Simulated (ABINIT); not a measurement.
# The band structure of CaF₂

Fluorite (CaF₂), cubic, space group Fm3̄m (No. 225), with a = 5.462 Å. The plot shows bands computed with PBE in ABINIT (a plane-wave cutoff of 980 eV). Dots are the computed points. Zero is the top of the valence band.

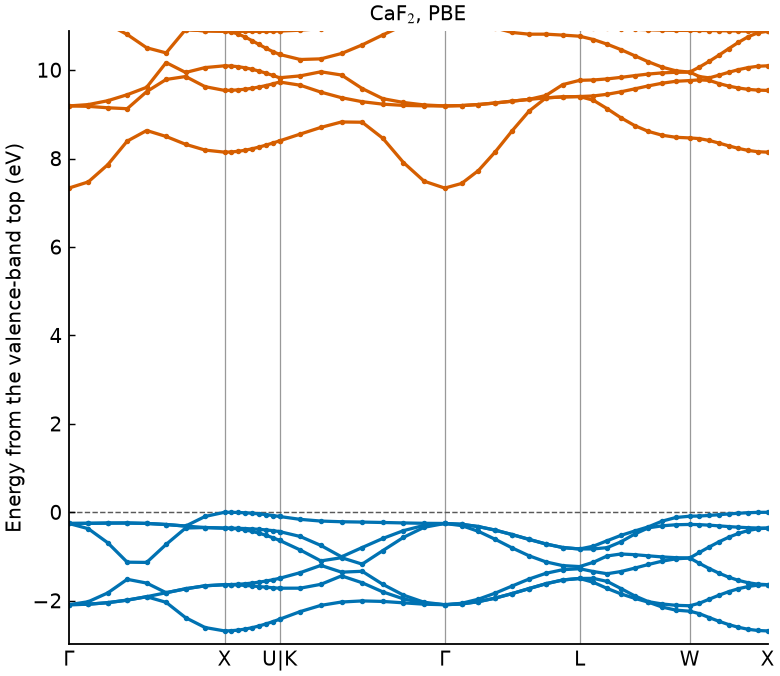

On the lines shown, the highest filled state is at X, the lowest empty one at Γ. The gap between them is 7.33 eV and indirect; the smallest vertical gap is 7.58 eV, at Γ. The uppermost set of filled bands, six in number, spans 2.7 eV on these lines. Gaps from PBE tend to fall short of measured ones, often by a third or more.

Measured cost of this study's runs, whether or not they are used above (ABINIT, PBE, CaF2, 3 atoms, cutoff 36 Ha), all on 4 MPI ranks of Arm Neoverse V2, shared host:

| run | k-mesh | wall time |
| --- | --- | --- |
| SCF | 6×6×6 | 7.6 s |
| bands | – | 11 s |

Each time is that of one step. Some steps read the files of earlier runs, which need not all be listed here.
